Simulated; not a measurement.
# H_i (bond centre, by S) in Cs2S (Pnma), charge +1, part 2 of 2

How does the lattice of Cs2S (Pnma) respond to H_i (bond centre, by S) at charge +1, and which states lie at the filling edge? The model is a cell of 48 host atoms with 1 H put in.

Plane-wave PAW DFT, LDA; relaxation and single points of a defect supercell at fixed charge in a uniform background.

So far: Starting point; Relaxing the atoms, LDA.

## Step 3: Single point

Level of this step: plane-wave PAW DFT, LDA; single point of a charged defect supercell on the structure relaxed with LDA.

This run also reports how far each state near the gap is spread.

The input, qp1.point/input.yaml:

```yaml
crystal:
  checkpoint: "../qp1.relax_smeared.run"
  host: checkpoint
total_charge: 1
basis:
  ecutwfc: 340
  xc_grid: 2
hamiltonian:
  xc: lda
kpoints:
  mp_grid: { grid: [1, 1, 1] }
scf:
  occupations: { method: fermi_dirac, width: 0.01 }
  max_iter: 80
output:
  forces: true
  eigenvalues: true
  charged_corrections:
    epsilon: [4.33, 4.3, 4.49]
    static_epsilon: [10.42, 9.76, 9.45]
    defect_position: [0.256961, 0.48465, 0.477689]
  eigenstates: { localisation: true }
  populations: true
  band_densities: [{ bands: [v1, v1] }, { bands: [c1, c1] }]
  write_density: true
  write_potential: true
  volumetric_format: npy
checkpoint:
  write: "../qp1.point.run"
  compress: false
  write_wavefunctions: false
  write_every: 100000
```

Started as:

```sh
> dft run input.yaml --threads 4 --pin off --max-ram 7536MiB --backend cpu --events-out ev --progress --plain --runs-dir out
```

Numbers of over 12 decimals in the logs are rounded to 6 here.

The program printed:

```text
[...]
crystal.checkpoint: the structure is that of <dir>, a `relax` run, at its step 15: its result, under lda at a charge of 1 e; 49 atoms read, 0 with a starting moment; no density is read with it (checkpoint.read); crystal.structure_sha256 for this input is
[...]
Crystal: 49 atoms, lattice volume = 1728.459 Å³
Basis set: ecut = 340 eV, 24601 PW (Γ), exchange–correlation on 180×180×180 points (8 copies of the dense FFT grid, shifted against one another)
Bands: 241, of which v1, the nominal top of the filled ones, is band 192 counted from 1 (191 counted from 0)
Symmetry: 1 space group operations
[...]
k-points: 1
[...]
SCF iter   1: F=—  HF=-190144.621823 eV  |F-HF|=—  |Δ(HF+E_count)|=         —  Δρ=4.51e-3  dr2=5.44e-1  ethr=1.77e-3  ⟨swp⟩=9.0  Hψ=1264  notcnv=0  defer=18
[...]
SCF iter   8: F=-190144.425208 eV  HF=-190144.425208 eV  |F-HF|=2.62e-10  |Δ(HF+E_count)|=   2.81e-8  Δρ=7.85e-7  dr2=1.50e-8  ethr=2.60e-11  ⟨swp⟩=20.0  Hψ=2293  notcnv=0
SCF 1 converged in 8 iterations: F = -190144.425208 eV  dr2 = 1.50e-8
[...]
SCF converged after 8 iterations
Free energy (F): -190144.425208 eV
[...]
Internal energy: -190144.425208 eV  (E = F + TS)
E sigma→0 (E₀):  -190144.425208 eV
Fermi energy:    6.819015 eV
[...]
--- Forces (eV/Å), atoms counted from 1 ---
  atom   1  Cs    -0.00036185    -0.00083159     0.00081868
  atom   2  Cs     0.00015816     0.00026180    -0.00003616
  atom   3  Cs     0.00035091    -0.00130305     0.00090686
  [... 6 atoms left out ...]
  atom  10  Cs    -0.00027353    -0.00170737     0.00004941
  [... 1 atom left out ...]
  atom  12  Cs     0.00006724     0.00069515    -0.00011220
  [... 8 atoms left out ...]
  atom  21  Cs    -0.00068992     0.00025543     0.00006033
  [... 6 atoms left out ...]
  atom  28  Cs    -0.00019595     0.00058645    -0.00133147
  [... 1 atom left out ...]
  atom  30  Cs     0.00009254     0.00004123    -0.00175877
  [... 7 atoms left out ...]
  atom  38  S      0.00049002     0.00067443    -0.00400724
  [... 6 atoms left out ...]
  atom  45  S      0.00164525    -0.00023078    -0.00287875
  [... 3 atoms left out ...]
  atom  49  H      0.00204829    -0.00021460     0.00310072
  max |Σ_I F_I| component: 4.77e-6 eV/Å
[...]
F Makov-Payne    = n/a  (the rows are of the electrons' constant alone; dft place-levels tells what screens the charge)
[...]
--- Band table (eV) ---
[...]
--- Löwdin populations: 49 sites ---
  site symbol       q [e]
     0     Cs      8.2166
     1     Cs      8.2221
     2     Cs      8.2165
  [... 6 atoms left out ...]
     9     Cs      8.2198
  [... 1 atom left out ...]
    11     Cs      8.2197
  [... 8 atoms left out ...]
    20     Cs      8.2214
  [... 6 atoms left out ...]
    27     Cs      8.2183
  [... 1 atom left out ...]
    29     Cs      8.2100
  [... 7 atoms left out ...]
    37      S      6.7183
  [... 6 atoms left out ...]
    44      S      7.2095
  [... 3 atoms left out ...]
    48      H      0.9133
  spilling = 0.013004 (of n_electrons = 384.000000)
--- Band densities, each state counted as filled ---
  window                                       electrons  max residual (eV)  cut levels
  bands: [v1, v1]                               2.000000             1.7e-9           0
  bands: [c1, c1]                               2.000000             2.0e-4           0
```

The job ended after 8 s (4 threads of Intel Xeon Platinum 8488C (Sapphire Rapids), shared host; peak memory 1.4 GiB; 29 s of CPU time).

In the SCF lines HF is the Harris–Foulkes energy and dr2 the Hartree energy of the density residual, in eV; the loop may stop once dr2 is under the threshold and the program's other checks hold. Hψ counts applications of the Hamiltonian.

From eigenstates.tsv, first k-point; energies on the run's zero. The participation number counts the atoms that a state is spread over, of 49; bands count from 0.

```csv
spin,band,energy (eV),occupation,participation,largest share on,share
both,186,5.650,2.00,14.9,S39,0.16
both,187,5.683,2.00,13.8,S46,0.15
both,188,5.692,2.00,9.6,S37,0.21
both,189,5.705,2.00,12.4,S46,0.15
both,190,5.719,2.00,11.2,S41,0.17
both,191,5.745,2.00,17.0,S40,0.10
both,192,7.892,0.00,27.1,H49,0.09
both,193,8.117,0.00,38.6,Cs1,0.05
both,194,8.554,0.00,26.3,S38,0.10
both,195,8.727,0.00,23.8,Cs6,0.11
both,196,8.933,0.00,31.8,Cs3,0.07
```

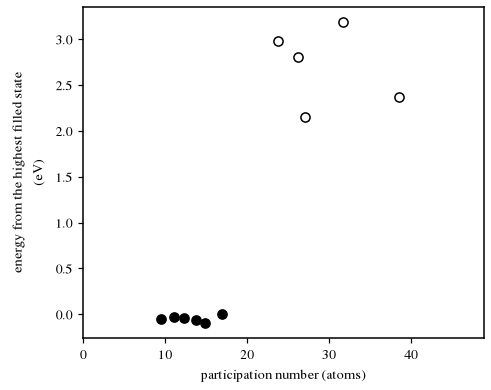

States next to the filling edge at the first k-point: energy against spread. Filled marks are occupied, open marks empty.

Under LDA at the zone centre alone, the highest filled state is spread over 17 of 49 atoms, and the lowest empty one, 2.15 eV above it, is spread over 27 of 49 atoms.

Valence electrons by atom (Löwdin), nearest atoms first, with the excess over far atoms of the same element, which can also hold differences between inequivalent host sites (the log counts sites from 0):

```csv
atom,distance from the centre (Å),electrons,excess
S38,1.22,6.718,-0.505
H49,1.35,0.913,-
Cs21,2.13,8.221,0.000
Cs3,3.50,8.217,-0.005
Cs1,3.51,8.217,-0.005
Cs10,3.66,8.220,-0.001
Cs12,3.67,8.220,-0.001
S45,3.83,7.210,-0.014
```

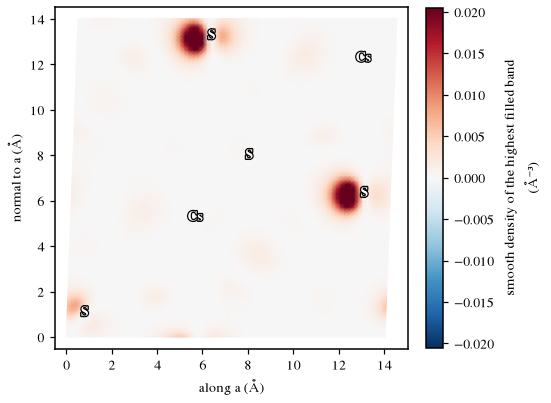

Smooth density of the highest filled band in the ab plane at fractional z = 0.478, through the centre, with atoms of Cs and S within 0.45 Å of it.

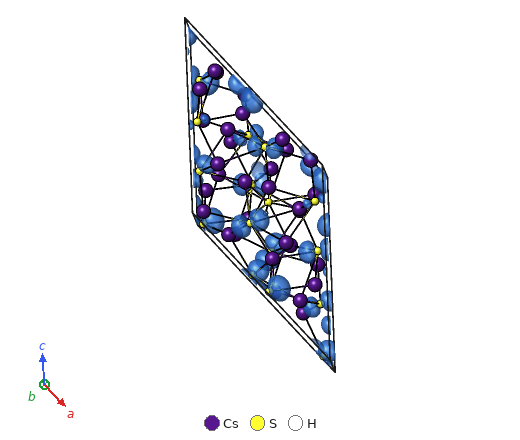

Surface of smooth density of the highest filled band = 0.01 Å⁻³, which holds about 50 % of the integral of its size. H lies hidden behind other atoms in this view.

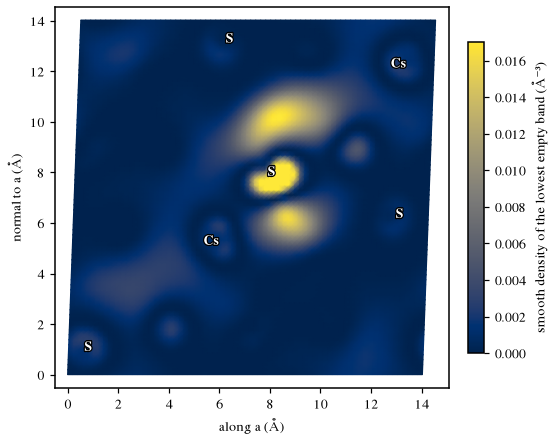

Smooth density of the lowest empty band in the ab plane at fractional z = 0.478, through the centre, with atoms of Cs and S within 0.45 Å of it.

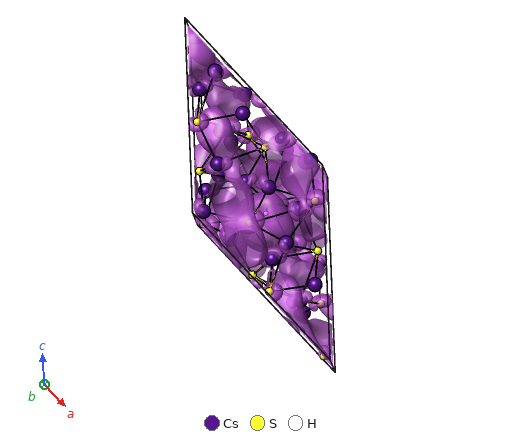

Surface of smooth density of the lowest empty band = 0.0018 Å⁻³, which holds about 70 % of the integral of its size. H lies hidden behind other atoms in this view.

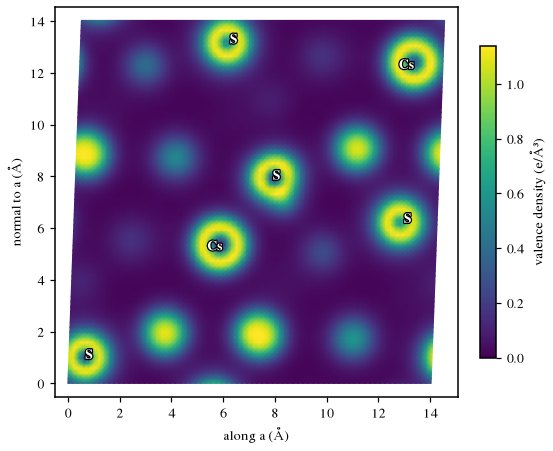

Valence density in the ab plane at fractional z = 0.478, through the centre, with atoms of Cs and S within 0.45 Å of it. It is the smooth field of the valence electrons, not physical close to the nuclei.

From the caveats of place-levels on the LDA run of this state at the zone centre alone, each cut to its opening words:

- charge +1: it parts from the run at its places by a charge that spreads by about 2.9 Å along one vector (1.5 Å or more is wide), by its potential at epsilon [4.33, 4.3, [...]
- charge +1: its only k-point is the zone centre, where a defect's energies can be off by tenths of an eV or more
- charge +1: its displacements don't fall off away from the defect: farther atoms stand 0.059 Å off the host's places

## Step 4: Outcome

- charge: +1
- total moment: none, the run has no spin polarisation
- energy gained in the first finished relaxation of this state as set up: 0.91 eV, from the start as set up
- largest displacement from the places given at the start: 1.35 Å
- neighbours of H49: S 1.37, Cs 2.98, Cs 2.98, Cs 3.00, S 3.31, Cs 3.52, Cs 3.58 Å
- highest filled state at the first k-point: spread over 17 of 49 atoms
- lowest empty state at the first k-point: 2.15 eV above it, spread over 27 of 49 atoms

In words: At charge +1 the cell relaxes by 0.91 eV from its start (a figure that depends in part on that start) in its first finished relaxation; after the last one (LDA) atoms stand up to 1.35 Å from the places given at the start; at the first k-point the highest filled state is spread over 17 of 49 atoms and the lowest empty one lies 2.15 eV above it. place-levels (LDA) holds charge +1 at 0 μB. The energy fell by 0.911 eV from the randomly displaced start; against the sites as typed, H49 ends farthest off, by 1.35 Å, once the mean shift is taken out. H49 ends 1.35 Å from where it was put, so the defect's name tells the start alone. Against a neutral run at the same places, place-levels reads the difference in charge as wide (2.91 Å where it is widest against the cell, wide from 1.52 Å); the carrier so read can be that of either run. What this leaves open: sampling at the zone centre alone can move energies of charged and open-shell states by tenths of an eV or more in cells of this size; LDA makes the gap too small and tends to spread out bound carriers; spin–orbit coupling, which can matter with heavy atoms, is left out.

[Logs are printed without paths, hosts, clocks, repeated set-up lines and the standing remarks that a program may print on its own settings, such as how far it seeks lower states.]

[Hosts, paths, dates, database ids (printed as entryN), source tags and the programs' standing remarks are cut or masked in the printed files.]

[A defect's name tells the site on which it was built; relaxed atoms can leave that site.]

[For some hosts the program warned that the k-mesh of the response run may be too coarse for force constants and the static dielectric constant; such warnings are not shown here.]
